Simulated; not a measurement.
# The substitutional impurity Sb_S in FeAsS (P2_1/c) at charge −1

Wanted: the geometry of Sb_S at charge −1 in FeAsS (P2_1/c), and the states that it brings. We take a cell of 24 host atoms with 1 S taken out and 1 Sb put in.

Calculated with an electronic-structure code; plane-wave PAW DFT, LDA; relaxation and single points of a defect supercell at fixed charge in a uniform background.

### 1. Starting point

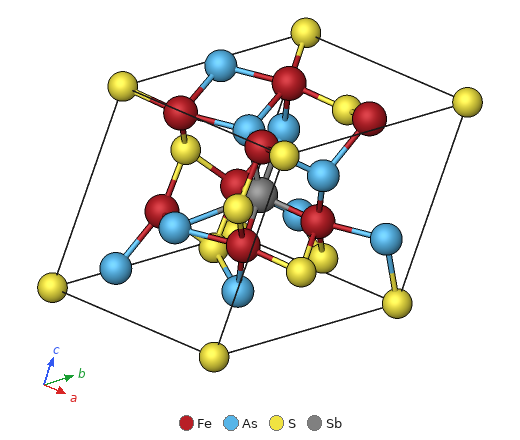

The starting structure, seen slightly off an axis (iron red, arsenic blue, sulfur yellow, antimony grey). Bonds to atoms that aren't drawn are left out. Some periodic images of atoms are drawn too.

The cell holds 24 atoms: 8 Fe, 8 As, 7 S and 1 Sb. Cell: a = 7.907 Å, b = 6.275 Å, c = 7.890 Å, α = 66.7°, β = 72.5°, γ = 66.5°. It derives from FeAsS (space group P2_1/c). Nearest the centre at fractional (0.519, 0.804, 0.347): Sb24 at 0.00 Å, Fe6 at 2.14 Å, Fe8 at 2.15 Å, Fe1 at 2.16 Å, As11 at 2.37 Å, As9 at 2.98 Å, As14 at 3.01 Å, S20 at 3.10 Å. The cell carries charge −1.

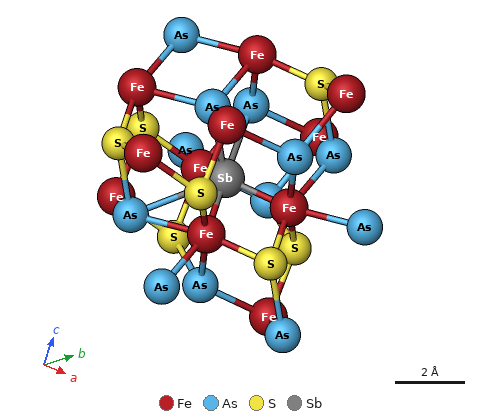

The atoms within 5 Å of the centre.

Known beforehand: the electronic dielectric constant, principal values (21.95, 22.17, 24.24), and the static one, principal values (32.80, 34.47, 35.91), computed on the host (DFPT, PBEsol, on the LDA cell), and a cell off the functional's own equilibrium shifts the ionic part.

The cell's shortest repeat is 6.3 Å.

### 2. Relaxation, LDA

Each atom starts 0.03 Å or so off its site in a random direction. Forces are taken at one point at (¼, ¼, ¼). The cell holds 1 electron more than the neutral one, with a uniform background that keeps it neutral on the whole.

The input, qm1.relax/input.yaml:

```yaml
crystal:
  lattice:
    - [-2.10569692, 5.54420288, 5.22958476]
    - [3.50863805, 0.0, 5.20205048]
    - [5.61433497, 5.54420288, -0.02753428]
  atoms:
    - { symbol: Fe, position: [0.2501495, 0.95264154, 0.2591486] }
    - { symbol: Fe, position: [0.7501495, 0.45264154, 0.7591486] }
    - { symbol: Fe, position: [0.2498505, 0.54735846, 0.2408514] }
    - { symbol: Fe, position: [0.7498505, 0.04735846, 0.7408514] }
    - { symbol: Fe, position: [0.2591486, 0.03806037, 0.7501495] }
    - { symbol: Fe, position: [0.7591486, 0.53806037, 0.2501495] }
    - { symbol: Fe, position: [0.2408514, 0.46193963, 0.7498505] }
    - { symbol: Fe, position: [0.7408514, 0.96193963, 0.2498505] }
    - { symbol: As, position: [0.17922866, 0.19283249, 0.45363353] }
    - { symbol: As, position: [0.67922866, 0.69283249, 0.95363353] }
    - { symbol: As, position: [0.45363353, 0.67430532, 0.67922866] }
    - { symbol: As, position: [0.95363353, 0.17430532, 0.17922866] }
    - { symbol: As, position: [0.04636647, 0.82569468, 0.82077134] }
    - { symbol: As, position: [0.54636647, 0.32569468, 0.32077134] }
    - { symbol: As, position: [0.32077134, 0.30716751, 0.04636647] }
    - { symbol: As, position: [0.82077134, 0.80716751, 0.54636647] }
    - { symbol: S, position: [0.4812877, 0.19573377, 0.65262121] }
    - { symbol: S, position: [0.9812877, 0.69573377, 0.15262121] }
    - { symbol: S, position: [0.15262121, 0.67035732, 0.4812877] }
    - { symbol: S, position: [0.65262121, 0.17035732, 0.9812877] }
    - { symbol: S, position: [0.34737879, 0.82964268, 0.0187123] }
    - { symbol: S, position: [0.84737879, 0.32964268, 0.5187123] }
    - { symbol: S, position: [0.0187123, 0.30426623, 0.84737879] }
    - { symbol: S, position: [0.5187123, 0.80426623, 0.34737879] }
  supercell: [1, 1, 1]
  defects: [{ substitution: { at: 23, symbol: Sb } }]
total_charge: -1
basis:
  ecutwfc: 420
  xc_grid: 2
hamiltonian:
  xc: lda
  pseudopotentials: { kind: paw, paw: { folder: soft_1 }, xc_functional: pbe }
kpoints:
  mp_grid: { grid: [1, 1, 1], shift: [0.25, 0.25, 0.25] }
scf:
  occupations: { method: fixed }
  max_iter: 60
output:
  forces: true
  charged_corrections:
    epsilon: [[21.97, 0.0, -0.06], [0.0, 24.24, 0.0], [-0.06, 0.0, 22.15]]
    static_epsilon: [[32.93, 0.0, -0.44], [0.0, 35.91, 0.0], [-0.44, 0.0, 34.34]]
relax:
  f_tol: 0.02
  max_steps: 80
  random_displacement: { amplitude: 0.03, seed: 2248 }
checkpoint:
  write: "../qm1.relax.run"
  compress: false
  write_wavefunctions: true
  write_every: 100000
```

Command:

```
$ dft run input.yaml --threads 4 --pin off --max-ram 15073MiB --backend cpu --events-out ev --progress --plain --runs-dir out
```

Numbers of over 12 decimals in the logs are rounded to 6 here.

Log:

```text
[... repeated set-up lines and file paths are left out, and long positions are rounded to six places ...]
Engine: dft, aarch64-unknown-linux-gnu
Pseudopotentials: kind: paw
Pseudopotential: Fe, paw, valence charge 16, recommended cutoff 420 eV (normal), soft_1/Fe.paw
Pseudopotential: As, paw, valence charge 15, recommended cutoff 420 eV (normal), soft_1/As.paw
Pseudopotential: S, paw, valence charge 6, recommended cutoff 420 eV (normal), soft_1/S.paw
Pseudopotential: Sb, paw, valence charge 15, recommended cutoff 420 eV (normal), soft_1/Sb.paw
Functional definition: SPW92
  exchange = slater_x
  correlation = pw_c
Crystal: 24 atoms, lattice volume = 324.920 Å³
Basis set: ecut = 420 eV, 6375 PW (Γ), exchange–correlation on 108×90×108 points (8 copies of the dense FFT grid, shifted against one another)
Bands: 184, of which v1, the nominal top of the filled ones, is band 153 counted from 1 (152 counted from 0)
Symmetry: 1 space group operations
k-points: 1
Non-local potential: Fe, projectors of the file, l = 0: 3, l = 1: 2, l = 2: 3, l = 3: 1
Non-local potential: As, projectors of the file, l = 0: 2, l = 1: 2, l = 2: 3, l = 3: 1
Non-local potential: S, projectors of the file, l = 0: 2, l = 1: 2, l = 2: 1
Non-local potential: Sb, projectors of the file, l = 0: 2, l = 1: 2, l = 2: 2, l = 3: 1
PAW form: soft (Blöchl's): semilocal exchange-correlation on the pseudo side does not see the compensation charge
PAW frozen core: Fe, regenerated for the run's functional, and the local potential with it (the file was generated under x = pbe(κ = 0.804, μ = 0.219515), c = pbe(β = 0.066725))
PAW frozen core: As, regenerated for the run's functional, and the local potential with it (the file was generated under x = pbe(κ = 0.804, μ = 0.219515), c = pbe(β = 0.066725))
PAW frozen core: S, regenerated for the run's functional, and the local potential with it (the file was generated under x = pbe(κ = 0.804, μ = 0.219515), c = pbe(β = 0.066725))
PAW frozen core: Sb, regenerated for the run's functional, and the local potential with it (the file was generated under x = pbe(κ = 0.804, μ = 0.219515), c = pbe(β = 0.066725))
PAW one-centre angular grid: Fe, 590 points (default); XC on 64 Gauss nodes
PAW one-centre angular grid: As, 590 points (default); XC on 64 Gauss nodes
PAW one-centre angular grid: S, 110 points (default); XC on 64 Gauss nodes
PAW one-centre angular grid: Sb, 590 points (default); XC on 64 Gauss nodes
Initial density: superposition of atomic densities (chi_scale 0.1, normalization cell, long waves kept (reshape's long-wave potential 0.08 eV rms))
Initial wavefunctions: pseudopotential atomic-orbital guess
Functional: x = slater, c = lda
SCF iter   1: F=—  HF=-86000.414192 eV  |F-HF|=—  |Δ(HF+E_count)|=         —  Δρ=2.24e-1  dr2=2.37e2  ethr=3.10e-3  ⟨swp⟩=5.0  Hψ=566  notcnv=0  defer=24
preconditioner: auto → Resta (q_TF=auto, 2.701 Å⁻¹)  ε∞=9.7  [insulator: Δε(μ)=0.167 eV  Ē_g=8.633 eV  n_scr=114 (ndim 8)  ℏωp=25.4 eV  f_vac=0.000  ε∞_Penn≈9.7]
SCF iter   2: F=—  HF=-86018.451855 eV  |F-HF|=—  |Δ(HF+E_count)|=    1.80e1  Δρ=3.63e-1  dr2=3.54e2  ethr=3.10e-3  ⟨swp⟩=6.0  Hψ=421  notcnv=0  defer=27
SCF iter   3: F=—  HF=-85978.514917 eV  |F-HF|=—  |Δ(HF+E_count)|=    3.99e1  Δρ=1.50e-1  dr2=4.63e1  ethr=3.10e-3  ⟨swp⟩=4.0  Hψ=391  notcnv=0  defer=26
SCF iter   4: F=—  HF=-85988.963798 eV  |F-HF|=—  |Δ(HF+E_count)|=    1.04e1  Δρ=3.05e-1  dr2=4.12e2  ethr=3.10e-3  ⟨swp⟩=4.0  Hψ=418  notcnv=0  defer=29  recentre
SCF iter   5: F=—  HF=-85970.414745 eV  |F-HF|=—  |Δ(HF+E_count)|=    1.85e1  Δρ=6.03e-2  dr2=1.45e1  ethr=3.10e-3  ⟨swp⟩=4.0  Hψ=376  notcnv=0  defer=25
SCF iter   6: F=—  HF=-85969.980325 eV  |F-HF|=—  |Δ(HF+E_count)|=   4.34e-1  Δρ=4.05e-2  dr2=3.93e0  ethr=3.10e-3  ⟨swp⟩=2.0  Hψ=212  notcnv=0  defer=23
SCF iter   7: F=—  HF=-85969.211850 eV  |F-HF|=—  |Δ(HF+E_count)|=   7.68e-1  Δρ=1.25e-2  dr2=5.32e-1  ethr=1.28e-3  ⟨swp⟩=3.0  Hψ=225  notcnv=0  defer=28
SCF iter   8: F=—  HF=-85969.401381 eV  |F-HF|=—  |Δ(HF+E_count)|=   1.90e-1  Δρ=3.63e-2  dr2=4.99e0  ethr=1.74e-4  ⟨swp⟩=3.0  Hψ=318  notcnv=0  defer=29  recentre
SCF iter   9: F=—  HF=-85969.170932 eV  |F-HF|=—  |Δ(HF+E_count)|=   2.30e-1  Δρ=1.09e-2  dr2=4.11e-1  ethr=1.74e-4  ⟨swp⟩=3.0  Hψ=348  notcnv=0  defer=29
SCF iter  10: F=—  HF=-85969.137673 eV  |F-HF|=—  |Δ(HF+E_count)|=   3.33e-2  Δρ=3.59e-3  dr2=4.70e-2  ethr=1.34e-4  ⟨swp⟩=3.0  Hψ=202  notcnv=0  defer=29
SCF iter  11: F=—  HF=-85969.138907 eV  |F-HF|=—  |Δ(HF+E_count)|=   1.23e-3  Δρ=5.09e-3  dr2=9.91e-2  ethr=1.54e-5  ⟨swp⟩=3.0  Hψ=217  notcnv=0  defer=29
SCF iter  12: F=—  HF=-85969.134425 eV  |F-HF|=—  |Δ(HF+E_count)|=   4.48e-3  Δρ=1.17e-3  dr2=5.64e-3  ethr=1.54e-5  ⟨swp⟩=3.0  Hψ=205  notcnv=0  defer=29
SCF iter  13: F=—  HF=-85969.134590 eV  |F-HF|=—  |Δ(HF+E_count)|=   1.65e-4  Δρ=8.54e-4  dr2=2.37e-3  ethr=1.84e-6  ⟨swp⟩=2.0  Hψ=239  notcnv=0  defer=29
SCF iter  14: F=—  HF=-85969.134805 eV  |F-HF|=—  |Δ(HF+E_count)|=   2.16e-4  Δρ=1.28e-3  dr2=6.46e-3  ethr=7.76e-7  ⟨swp⟩=2.0  Hψ=217  notcnv=0  defer=29  recentre
SCF iter  15: F=—  HF=-85969.134556 eV  |F-HF|=—  |Δ(HF+E_count)|=   2.50e-4  Δρ=6.43e-4  dr2=1.54e-3  ethr=7.76e-7  ⟨swp⟩=2.0  Hψ=212  notcnv=0  defer=29
SCF iter  16: F=—  HF=-85969.134471 eV  |F-HF|=—  |Δ(HF+E_count)|=   8.46e-5  Δρ=3.23e-4  dr2=4.07e-4  ethr=5.03e-7  ⟨swp⟩=2.0  Hψ=189  notcnv=0  defer=29
SCF iter  17: F=—  HF=-85969.134450 eV  |F-HF|=—  |Δ(HF+E_count)|=   2.09e-5  Δρ=1.13e-4  dr2=4.64e-5  ethr=1.33e-7  ⟨swp⟩=2.0  Hψ=173  notcnv=0  defer=29
SCF iter  18: F=—  HF=-85969.134449 eV  |F-HF|=—  |Δ(HF+E_count)|=   1.33e-6  Δρ=1.19e-4  dr2=4.85e-5  ethr=1.52e-8  ⟨swp⟩=2.0  Hψ=222  notcnv=0  defer=29
SCF iter  19: F=—  HF=-85969.134450 eV  |F-HF|=—  |Δ(HF+E_count)|=   1.40e-6  Δρ=1.34e-4  dr2=6.76e-5  ethr=1.52e-8  ⟨swp⟩=2.0  Hψ=205  notcnv=0  defer=29
SCF iter  20: F=—  HF=-85969.134451 eV  |F-HF|=—  |Δ(HF+E_count)|=   5.00e-7  Δρ=1.21e-4  dr2=5.50e-5  ethr=1.52e-8  ⟨swp⟩=2.0  Hψ=194  notcnv=0  defer=29
SCF iter  21: F=-85969.134444 eV  HF=-85969.134450 eV  |F-HF|=5.40e-6  |Δ(HF+E_count)|=   1.22e-6  Δρ=4.82e-5  dr2=8.78e-6  ethr=3.27e-9  ⟨swp⟩=4.0  Hψ=650  notcnv=0
SCF 1 converged in 21 iterations: F = -85969.134444 eV  dr2 = 8.78e-6
  greatest PAW one-centre occupation: 1.001 electrons in one spin orbital (limit 2), on the Fe atom at site 5 (counted from 0), in its partial waves of l = 1
relax step   1: F+E_penalty+E_count = -85969.13444412 eV  Δ(F+E_penalty+E_count) = +0.000e0 eV  max|allowed force component| = 6.540e0 eV/Å  Δτ_max = 0.0000 Å  (21 SCF iters, dr2 threshold 1.00e-5 eV, accepted)
[... the SCF cycles and remarks between the steps are left out from here to the last step ...]
relax step   2: F+E_penalty+E_count = -85970.89784080 eV  Δ(F+E_penalty+E_count) = -1.763e0 eV  max|allowed force component| = 7.201e-1 eV/Å  Δτ_max = 0.1968 Å  (13 SCF iters, dr2 threshold 1.00e-4 eV, accepted)
relax step   3: F+E_penalty+E_count = -85971.03901050 eV  Δ(F+E_penalty+E_count) = -1.412e-1 eV  max|allowed force component| = 2.984e-1 eV/Å  Δτ_max = 0.0578 Å  (11 SCF iters, dr2 threshold 3.24e-5 eV, accepted)
relax step   4: F+E_penalty+E_count = -85971.05927238 eV  Δ(F+E_penalty+E_count) = -2.026e-2 eV  max|allowed force component| = 1.124e-1 eV/Å  Δτ_max = 0.0112 Å  (9 SCF iters, dr2 threshold 5.56e-6 eV, accepted)
relax step   5: F+E_penalty+E_count = -85971.06247265 eV  Δ(F+E_penalty+E_count) = -3.200e-3 eV  max|allowed force component| = 2.003e-2 eV/Å  Δτ_max = 0.0083 Å  (9 SCF iters, dr2 threshold 1.80e-6 eV, accepted)
SCF iter   1: F=—  HF=-85971.062263 eV  |F-HF|=—  |Δ(HF+E_count)|=         —  Δρ=2.22e-4  dr2=1.14e-4  ethr=5.53e-7  ⟨swp⟩=4.0  Hψ=352  notcnv=0  defer=29
SCF iter   2: F=—  HF=-85971.062331 eV  |F-HF|=—  |Δ(HF+E_count)|=   6.82e-5  Δρ=3.03e-4  dr2=3.26e-4  ethr=3.74e-8  ⟨swp⟩=2.0  Hψ=234  notcnv=0  defer=24
SCF iter   3: F=—  HF=-85971.062360 eV  |F-HF|=—  |Δ(HF+E_count)|=   2.94e-5  Δρ=4.34e-4  dr2=7.30e-4  ethr=3.74e-8  ⟨swp⟩=2.0  Hψ=303  notcnv=0  defer=26
SCF iter   4: F=—  HF=-85971.062304 eV  |F-HF|=—  |Δ(HF+E_count)|=   5.65e-5  Δρ=9.04e-5  dr2=3.05e-5  ethr=3.74e-8  ⟨swp⟩=2.0  Hψ=215  notcnv=0  defer=24
SCF iter   5: F=—  HF=-85971.062562 eV  |F-HF|=—  |Δ(HF+E_count)|=   2.58e-4  Δρ=3.30e-5  dr2=3.53e-6  ethr=9.97e-9  ⟨swp⟩=2.0  Hψ=197  notcnv=0  defer=24
SCF iter   6: F=—  HF=-85971.062562 eV  |F-HF|=—  |Δ(HF+E_count)|=   1.78e-7  Δρ=2.56e-5  dr2=2.08e-6  ethr=1.15e-9  ⟨swp⟩=2.0  Hψ=214  notcnv=0  defer=24
SCF iter   7: F=—  HF=-85971.062562 eV  |F-HF|=—  |Δ(HF+E_count)|=   1.27e-7  Δρ=1.53e-5  dr2=8.34e-7  ethr=6.79e-10  ⟨swp⟩=2.0  Hψ=201  notcnv=0  defer=24
SCF iter   8: F=—  HF=-85971.062562 eV  |F-HF|=—  |Δ(HF+E_count)|=   3.97e-8  Δρ=6.59e-6  dr2=1.04e-7  ethr=2.73e-10  ⟨swp⟩=2.0  Hψ=218  notcnv=0  defer=24
SCF iter   9: F=-85971.062562 eV  HF=-85971.062562 eV  |F-HF|=3.03e-8  |Δ(HF+E_count)|=   1.71e-8  Δρ=4.16e-6  dr2=4.31e-8  ethr=3.27e-11  ⟨swp⟩=4.0  Hψ=615  notcnv=0
SCF 6 converged in 9 iterations: F = -85971.062562 eV  dr2 = 4.31e-8
relax step   6: F+E_penalty+E_count = -85971.06256163 eV  Δ(F+E_penalty+E_count) = -8.898e-5 eV  max|allowed force component| = 5.295e-3 eV/Å  Δτ_max = 0.0021 Å  (9 SCF iters, accepted)
NSCF: frozen V_eff on 1 k-points
the band table was solved once a step of the walk had ended and its energy, with any forces and stress, was formed, with the checks that follow a solve (772 applications of the Hamiltonian). They found nothing against the state; [...]
SCF converged after 9 iterations
Free energy (F): -85971.062562 eV
Harris-Foulkes:  -85971.062562 eV  (|F-HF|=3.03e-8)
Internal energy: -85971.062562 eV  (E = F + TS)
E sigma→0 (E₀):  -85971.062562 eV
Fermi energy:    14.739658 eV
--- Per-component energies (eV) ---
  E_band       = -3252.072576
  E_kinetic    = 4465.747539
  E_local      = -37095.629266  (includes V_loc(G=0)·N_el)
  E_nonlocal   = -121.748920
  E_hartree    = 17986.140081
  E_xc         = -2214.975088
  E_vxc        = -2474.829357  (∫ρ·V_xc dr)
  E_paw        = -34471.342151  (= ΣΔE_a)
  E_vpaw       = -3997.883690  (= ΣTr[D̂ρ^β])
  E_aug_tail   = -0.007407  (compensation charges beyond the density's cutoff)
  E_ewald      = -34540.692667
  E_core_change = 21.445317  (= ΣΔE_core)
  E_smearing   = -0.000000  (= −TS)
  E_closure    = 0.000000  (closes the sum)
  E_deformation_potential = -22.391324  (in the stress; not in F)
  Σ components = -85971.062562   (vs F -85971.062562, Δ=0.00e0)
--- Forces (eV/Å), atoms counted from 1 ---
  atom   1  Fe    -0.00121298    -0.00296102     0.00078099
  atom   2  Fe     0.00207288     0.00005873    -0.00001294
  atom   3  Fe     0.00141204     0.00076089     0.00090837
  atom   4  Fe     0.00003081     0.00204513    -0.00122644
  atom   5  Fe     0.00112069     0.00234426     0.00221964
  atom   6  Fe    -0.00047946    -0.00189476    -0.00052513
  atom   7  Fe     0.00212393     0.00227448     0.00114279
  atom   8  Fe    -0.00358859    -0.00042600     0.00095724
  atom   9  As    -0.00143594    -0.00039281    -0.00134164
  atom  10  As     0.00374368     0.00047159    -0.00103257
  atom  11  As    -0.00137634    -0.00230654    -0.00465916
  atom  12  As    -0.00074471     0.00365366    -0.00154373
  atom  13  As    -0.00351565    -0.00101412    -0.00025055
  atom  14  As    -0.00054846     0.00024772    -0.00268747
  atom  15  As     0.00007456    -0.00481331    -0.00109700
  atom  16  As    -0.00158496    -0.00134511    -0.00129911
  atom  17  S      0.00089235    -0.00207252     0.00135341
  atom  18  S     -0.00129068    -0.00023732    -0.00084271
  atom  19  S     -0.00026726     0.00180316     0.00223673
  atom  20  S      0.00010513     0.00191489    -0.00064150
  atom  21  S     -0.00396752    -0.00156231    -0.00067883
  atom  22  S      0.00235003     0.00529531     0.00143521
  atom  23  S      0.00317035    -0.00198056     0.00306143
  atom  24  Sb     0.00286513     0.00013645     0.00375786
  max |Σ_I F_I| component: 5.10e-5 eV/Å
--- Charged-cell corrections in eV (Makov–Payne, q = -1.000 e, ε = [[32.930, 0.000, -0.440], [0.000, 35.910, 0.000], [-0.440, 0.000, 34.340]]) ---
  F (periodic)     = -85971.062562  (uncorrected; the corrections below are reported, never added to it)
  E_corr1          = +0.086556  (monopole, q²α_M/2ε̄L, of the cell on which ε is isotropic)
  F Makov-Payne    = -85970.976005  (F + E_corr1; no measured alignment; for a localised charge, not one spread in a band: unchecked)
  no potential alignment in this run, which stands beside a crystal: run the host's input off dft write-host-input, and read the two finished runs by dft place-levels (neither reads a slab, a wire or a sheet, whose cell leaves a vacuum)
--- Band table (eV) ---
  k-point 0: bands = ["-71.1479", "-71.1473", "-71.1446", "-71.1303", [... 176 left out ...] "20.4861", "21.2914", "21.7119", "21.8591"]
--- Relaxed structure (6 steps of the walk, 6 accepted, 0 SCFs on fresh bases) ---
  F+E_penalty+E_count = -85971.06256163 eV   max|allowed force component| = 5.295e-3 eV/Å
  atoms:
    - { symbol: Fe, position: [0.228859, 0.962887, 0.255211] }
    - { symbol: Fe, position: [0.748138, 0.452451, 0.759924] }
    - { symbol: Fe, position: [0.250359, 0.546622, 0.238493] }
    - { symbol: Fe, position: [0.749827, 0.048060, 0.737883] }
    - { symbol: Fe, position: [0.255416, 0.039612, 0.752641] }
    - { symbol: Fe, position: [0.771605, 0.525506, 0.241197] }
    - { symbol: Fe, position: [0.239004, 0.461646, 0.750765] }
    - { symbol: Fe, position: [0.755189, 0.970844, 0.240510] }
    - { symbol: As, position: [0.172906, 0.191816, 0.454647] }
    - { symbol: As, position: [0.679091, 0.690057, 0.954158] }
    - { symbol: As, position: [0.446627, 0.658736, 0.706977] }
    - { symbol: As, position: [0.951772, 0.177721, 0.171476] }
    - { symbol: As, position: [0.045446, 0.832006, 0.818537] }
    - { symbol: As, position: [0.547453, 0.332130, 0.316975] }
    - { symbol: As, position: [0.318537, 0.308050, 0.047162] }
    - { symbol: As, position: [0.822263, 0.810287, 0.541682] }
    - { symbol: S, position: [0.481766, 0.189741, 0.649737] }
    - { symbol: S, position: [0.985328, 0.689652, 0.146409] }
    - { symbol: S, position: [0.149980, 0.666099, 0.480224] }
    - { symbol: S, position: [0.655880, 0.163431, 0.981374] }
    - { symbol: S, position: [0.343053, 0.840673, 0.020804] }
    - { symbol: S, position: [0.844874, 0.337355, 0.515800] }
    - { symbol: S, position: [0.014245, 0.314464, 0.845135] }
    - { symbol: Sb, position: [0.508274, 0.811588, 0.362855] }
```

Wall time 39 s (4 threads of Arm Neoverse N1, shared host); peak memory 0.7 GiB; 2.4 min of CPU time.

(Part 1 of 2 ends here.)

[Logs are printed without paths, hosts, clocks, repeated set-up lines and the standing remarks that a program may print on its own settings, such as how far it seeks lower states.]

[Hosts, paths, dates, database ids (printed as entryN), source tags and the programs' standing remarks are cut or masked in the printed files.]

[A defect's name tells the site on which it was built; relaxed atoms can leave that site.]

[For some hosts the program warned that the k-mesh of the response run may be too coarse for force constants and the static dielectric constant; such warnings are not shown here.]
